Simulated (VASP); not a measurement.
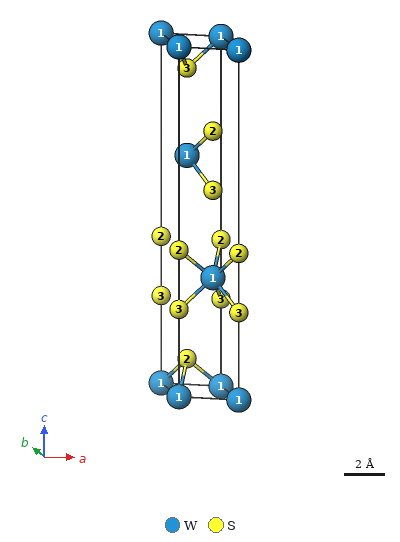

Figure 1. The structure as given in the input (ball-and-stick view of the cell 3 times as large as that of the calculation, set on its symmetry axes, seen slightly off an axis; atoms are numbered from 1 in the order of the input).

Single-point calculation at one volume of an equation of state, with input and output: WS₂

- system: WS₂ (3 atoms in the cell)
- method: Kohn-Sham DFT of a periodic cell, r2SCAN, VASP PAW PBE potentials, recommended, no spin polarisation (VASP 6.6.1)

The structure derives from an entry of the Crystallography Open Database. Its volume is 0.97 times that of the source entry. It belongs to a series of runs on one base structure; here: grid = ENCUT=400 k=5x5x5 ISMEAR=0 SIGMA=0.05 PREC=Accurate EDIFF=0.001 LREAL=False ADDGRID=False LASPH=True; volume scaled by 0.97.

### INCAR
```
PREC = Accurate ; ENCUT = 400
EDIFF = 0.001 ; ISMEAR = 0
SIGMA = 0.05 ; LREAL = False
LASPH = True ; NELM = 100
ALGO = Normal ; ISIF = 2
LWAVE = False ; LCHARG = False
METAGGA = R2SCAN ; LMIXTAU = True
ADDGRID = False
```

### KPOINTS
```
Automatic mesh
0
Gamma
  5 5 5
```

### POSCAR
```
WS2
1.0
    1.5630494145      0.9024270003      6.1010731843
   -1.5630494145      0.9024270003      6.1010731843
    0.0000000000     -1.8048540005      6.1010731843
W S
1 2
Direct
    0.0000000000      0.0000000000      0.0000000000
    0.5810000000      0.5810000000      0.5810000000
    0.7503000000      0.7503000000      0.7503000000
```

Run on 1 thread of Intel Xeon (Sapphire Rapids), 256 GiB of memory available, shared host.

Launched with:
```bash
cat potpaw_PBE.64/W_sv/POTCAR potpaw_PBE.64/S/POTCAR > POTCAR
mpirun -np 1 vasp_std > vasp.out
```

### OSZICAR
```
N       E                     dE             d eps       ncg     rms          rms(c)
DAV:   1     0.124067496980E+03    0.12407E+03   -0.12043E+04   646   0.132E+03
DAV:   2    -0.703931080435E+02   -0.19446E+03   -0.19208E+03   863   0.348E+02
DAV:   3    -0.773245748599E+02   -0.69315E+01   -0.69102E+01   780   0.664E+01
DAV:   4    -0.774130886144E+02   -0.88514E-01   -0.88411E-01   848   0.791E+00
DAV:   5    -0.774145311024E+02   -0.14425E-02   -0.14424E-02   821   0.102E+00    0.307E+01
DAV:   6    -0.719055114405E+02    0.55090E+01   -0.61897E+00   726   0.253E+01    0.118E+01
DAV:   7    -0.693252730350E+02    0.25802E+01   -0.20766E+00   758   0.927E+00    0.429E+00
DAV:   8    -0.699613511631E+02   -0.63608E+00   -0.10142E+00   651   0.717E+00    0.308E+00
DAV:   9    -0.699836931264E+02   -0.22342E-01   -0.84322E-02   672   0.210E+00    0.521E-01
DAV:  10    -0.699852914327E+02   -0.15983E-02   -0.33082E-02   664   0.139E+00    0.384E-01
DAV:  11    -0.699902381294E+02   -0.49467E-02   -0.46644E-03   656   0.603E-01    0.109E-01
DAV:  12    -0.699906050067E+02   -0.36688E-03   -0.83220E-04   327   0.268E-01
   1 F= -.69990605E+02 E0= -.69990605E+02  d E =-.592064E-41
```

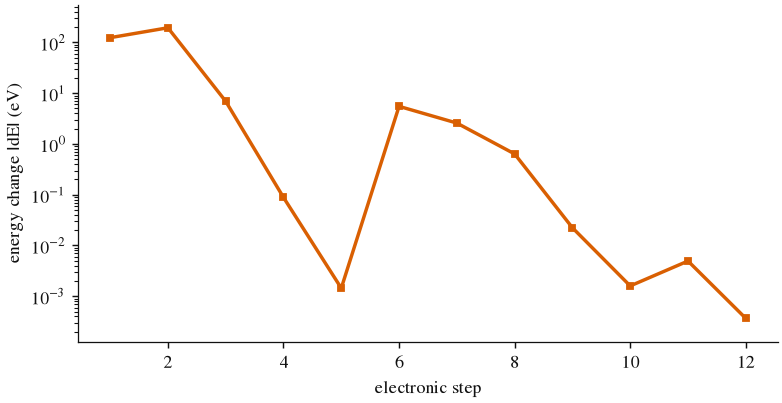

Figure 2. Convergence of the self-consistent field: energy change |dE| against the electronic step. It takes 12 electronic steps. The density is held fixed in the first few steps, and dE rises again when its update begins.

### Parts of OUTCAR
```
PREC = Accurate
   ENCUT = 400
   EDIFF = 0.001
   ISMEAR = 0
   LREAL = False
   LASPH = True
   NELM = 100
   ISIF = 2
   METAGGA = R2SCAN

 Found     19 irreducible k-points:

 Following reciprocal coordinates:
            Coordinates               Weight
  0.000000  0.000000  0.000000      1.000000
  0.200000 -0.000000 -0.000000      6.000000
  0.400000 -0.000000  0.000000      6.000000
  0.200000  0.200000  0.000000      6.000000
  0.400000  0.200000  0.000000     12.000000
 -0.400000  0.200000  0.000000     12.000000
   k-points           NKPTS =     19   k-points in BZ     NKDIM =     19   number of bands    NBANDS=     17
   number of dos      NEDOS =    301   number of ions     NIONS =      3
   total plane-waves  NPLWV =  74088
   dimension x,y,z NGX =    42 NGY =   42 NGZ =   42
   dimension x,y,z NGXF=    84 NGYF=   84 NGZF=   84
   ions per type =               1   2
   NGX,Y,Z   is equivalent  to a cutoff of  10.97, 10.97, 10.97 a.u.
   NGXF,Y,Z  is equivalent  to a cutoff of  21.95, 21.95, 21.95 a.u.
 SYSTEM =  unknown system
   PREC   = accura    normal or accurate (medium, high low for compatibility)
   ISTART =      0    job   : 0-new  1-cont  2-samecut
   ICHARG =      2    charge: 1-file 2-atom 10-const
   ISPIN  =      1    spin polarized calculation?
   LNONCOLLINEAR =      F non collinear calculations
   LSORBIT =      F    spin-orbit coupling
   LASPH  =      T    aspherical Exc in radial PAW
   ENCUT  =  400.0 eV  29.40 Ry    5.42 a.u.  10.38 10.38 10.38*2*pi/ulx,y,z
   NELM   =    100;   NELMIN=  2; NELMDL= -5     # of ELM steps
   EDIFF  = 0.1E-02   stopping-criterion for ELM
   LREAL  =      F    real-space projection
   EDIFFG = 0.1E-01   stopping-criterion for IOM
   NSW    =      0    number of steps for IOM
   IBRION =     -1    ionic relax: 0-MD 1-quasi-New 2-CG
   NFREE  =      0    steps in history (QN), initial steepest desc. (CG)
   ISIF   =      2    stress and relaxation
   ISYM   =      2    0-nonsym 1-usesym 2-fastsym
   POTIM  = 0.5000    time-step for ionic-motion
   TEBEG  =    0.0;   TEEND  =   0.0 temperature during run
   PSTRESS=    0.0 pullay stress
   NELECT =      26.0000    total number of electrons
   NUPDOWN=      -1.0000    fix difference up-down
   EMIN   =  10.00;   EMAX   =-10.00  energy-range for DOS
   EFERMI =   0.00;   METHOD = LEGACY
   ISMEAR =     0;   SIGMA  =   0.05  broadening in eV -4-tet -1-fermi 0-gaus
   EFERMI_NEDOS =   21; number of points for ismear=-14 and -15
   IALGO  =     38    algorithm
   IMIX   =      4    mixing-type and parameters
     AMIX     =   0.40;   BMIX     =  1.00
     AMIX_MAG =   1.60;   BMIX_MAG =  1.00
  volume/ion in A,a.u.               =      17.21       116.15
  Fermi-wavevector in a.u.,A,eV,Ry     =   1.302422  2.461221 23.079618  1.696304
  Thomas-Fermi vector in A             =   2.433491
   LORBIT       =      0    0 simple, 1 ext, 2 COOP (PROOUT), +10 PAW based schemes
   METAGGA = R2SCAN    functional components
   LHFCALC =     F    Hartree Fock is set to
   AEXX    =    0.0000 exact exchange contribution
   IVDW    =     0    specifies the selected vdW correction
   LEPSILON=     F    determine dielectric tensor
   LRPA    =     F    only Hartree local field effects (RPA)
 non-spin polarized calculation
 Gauss-broadening in eV      SIGMA  =   0.05
  energy-cutoff  :      400.00
  volume of cell :       51.63
 maximum number of plane-waves:       949
 NGX is ok and might be reduce to    42
   NGX = 21   NGY = 21   NGZ = 21

 number of electron      26.0000003 magnetization

 Free energy of the ion-electron system (eV)
  ---------------------------------------------------
  ext. energy  EPLUGINS =         0.00000000
  ---------------------------------------------------
  free energy    TOTEN  =       -69.99060501 eV

  energy without entropy =      -69.99060501  energy(sigma->0) =      -69.99060501

 E-fermi :   8.2100     XC(G=0): -11.8308     alpha+bet :-13.5220

 val. band max:        7.7429920669   @ k =   0.4000   0.4000   0.4000
 cond. band min:       8.9567101841   @ k =  -0.2000   0.2000   0.0000
 fundamental gap:      1.2137181172
 Fermi energy:         8.2099686867

 k-point     1 :       0.0000    0.0000    0.0000
  band No.  band energies     occupation
      1     -68.8034      2.00000
      2     -32.4541      2.00000
      3     -32.2380      2.00000
      4     -32.2380      2.00000
      5      -8.8810      2.00000
      6      -6.6868      2.00000
      7      -0.4487      2.00000
      8       3.9160      2.00000
      9       3.9160      2.00000
     10       5.2649      2.00000
     11       5.2649      2.00000
     12       6.0448      2.00000
     13       6.4574      2.00000
     14      10.1705      0.00000
     15      10.1705      0.00000
     16      10.5533      0.00000
     17      10.5533      0.00000

 k-point     2 :       0.2000   -0.0000   -0.0000
  band No.  band energies     occupation
      1     -68.7947      2.00000
      2     -32.4250      2.00000
      3     -32.3917      2.00000
      4     -32.2735      2.00000
      5      -8.1735      2.00000
      6      -6.4991      2.00000
      7       0.3435      2.00000
      8       2.5555      2.00000
      9       3.5711      2.00000
     10       4.3386      2.00000
     11       4.6241      2.00000
     12       5.9320      2.00000
     13       6.3045      2.00000
     14       9.3275      0.00000
     15      10.0716      0.00000
     16      10.6354      0.00000
     17      11.1822      0.00000

 k-point     3 :       0.4000   -0.0000    0.0000
  band No.  band energies     occupation
      1     -68.7807      2.00000
      2     -32.6326      2.00000
      3     -32.3776      2.00000
      4     -32.3303      2.00000
      5      -6.7337      2.00000
      6      -6.1332      2.00000
      7       0.2023      2.00000
      8       1.6929      2.00000
      9       2.1251      2.00000
     10       3.3906      2.00000
     11       5.0576      2.00000
     12       5.6263      2.00000
     13       5.6960      2.00000
     14      10.1090      0.00000
     15      10.1449      0.00000
     16      11.6838      0.00000
     17      11.9137      0.00000

 k-point     4 :       0.2000    0.2000    0.0000
  band No.  band energies     occupation
      1     -68.7947      2.00000
      2     -32.4250      2.00000
      3     -32.3917      2.00000
      4     -32.2735      2.00000
      5      -8.1485      2.00000
      6      -6.5453      2.00000
      7       0.4461      2.00000
      8       2.5733      2.00000
      9       3.5021      2.00000
     10       4.3625      2.00000
     11       4.6106      2.00000
     12       5.6325      2.00000
     13       6.4837      2.00000
     14       9.4434      0.00000
     15       9.9313      0.00000
     16      10.6502      0.00000
     17      11.2994      0.00000

 k-point     5 :       0.4000    0.2000    0.0000
  band No.  band energies     occupation
      1     -68.7834      2.00000
      2     -32.5486      2.00000
      3     -32.3867      2.00000
      4     -32.3597      2.00000
      5      -7.0241      2.00000
      6      -6.2494      2.00000
      7       0.9370      2.00000
      8       1.9487      2.00000
      9       2.2579      2.00000
     10       3.2625      2.00000
     11       4.2092      2.00000
     12       5.3658      2.00000
     13       6.1057      2.00000
     14       9.2654      0.00000
     15      10.3607      0.00000
     16      10.8765      0.00000
     17      12.4951      0.00000

 k-point     6 :      -0.4000    0.2000    0.0000
  band No.  band energies     occupation
      1     -68.7764      2.00000
      2     -32.6228      2.00000
      3     -32.4339      2.00000
      4     -32.3629      2.00000
      5      -6.1833      2.00000
      6      -5.9635      2.00000
      7       0.5316      2.00000
      8       0.9889      2.00000
      9       2.1931      2.00000
     10       3.3442      2.00000
     11       3.7523      2.00000
     12       4.6950      2.00000
     13       6.6010      2.00000
     14       9.6991      0.00000
     15      10.7783      0.00000
     16      11.0787      0.00000
     17      12.7678      0.00000

 [... further k-points ...]

------------------------ aborting loop because EDIFF is reached ----------------------------------------

  FORCE on cell =-STRESS in cart. coord.  units (eV):
  Direction    XX          YY          ZZ          XY          YZ          ZX
  --------------------------------------------------------------------------------------
  -------------------------------------------------------------------------------------
  Total        2.8243262      2.8243262      2.6510312      0.0000000      0.0000000     -0.0000000
  in kB       87.6361257     87.6361257     82.2589482      0.0000000      0.0000000     -0.0000000
  external PRESSURE =      85.8437332 kB  Pullay stress =       0.0000000 kB

 VOLUME and BASIS-vectors are now :
 -----------------------------------------------------------------------------
  energy-cutoff  :      400.00
  volume of cell :       51.63
      direct lattice vectors                 reciprocal lattice vectors
     1.563049415  0.902427000  6.101073184     0.319887519  0.184687145  0.054635197
    -1.563049415  0.902427000  6.101073184    -0.319887519  0.184687145  0.054635197
     0.000000000 -1.804854000  6.101073184     0.000000000 -0.369374291  0.054635197

 POSITION                                       TOTAL-FORCE (eV/Angst)
 -----------------------------------------------------------------------------------
      0.00000      0.00000      0.00000         0.000000     -0.000000     -0.662426
      0.00000      0.00000     10.63417         0.000000     -0.000000     -0.212055
      0.00000      0.00000     13.73291         0.000000      0.000000      0.874481
 -----------------------------------------------------------------------------------
    total drift:                                0.000000      0.000000     -0.000805

  FREE ENERGIE OF THE ION-ELECTRON SYSTEM (eV)
  ---------------------------------------------------
  free  energy   TOTEN  =       -69.9906050067 eV

  energy  without entropy=      -69.9906050067  energy(sigma->0) =      -69.99060501
```

### CONTCAR
```
WS2
   1.00000000000000
     1.5630494145000000    0.9024270003000000    6.1010731842999997
    -1.5630494145000000    0.9024270003000000    6.1010731842999997
     0.0000000000000000   -1.8048540005000000    6.1010731842999997
  W               S
     1     2
Direct
     0.0000000000000000    0.0000000000000000    0.0000000000000000
     0.5810000000000031    0.5810000000000031    0.5810000000000031
     0.7503000000000029    0.7503000000000029    0.7503000000000029

  0.00000000E+00  0.00000000E+00  0.00000000E+00
  0.00000000E+00  0.00000000E+00  0.00000000E+00
  0.00000000E+00  0.00000000E+00  0.00000000E+00
```

### Results in brief

- outcome: converged
- space group (tolerance 0.01 Å): R3m (160)
- electrons treated: 26
- free energy: −69.9906 eV
- Fermi energy: 8.210 eV
- gap on the k-point mesh: 1.21 eV
- pressure: 8.58 GPa
- largest force (length of the vector): 0.874 eV/Å
- wall time: 95 s
- peak memory: 0.27 GiB

### Notes

Settings chosen away from the usual ones: grid = ENCUT=400 k=5x5x5 ISMEAR=0 SIGMA=0.05 PREC=Accurate EDIFF=0.001 LREAL=False ADDGRID=False LASPH=True; volume scaled by 0.97. The settings depart from the standard set-up of this series, which can bear on the numbers. Spin–orbit coupling is left out, which matters for W.
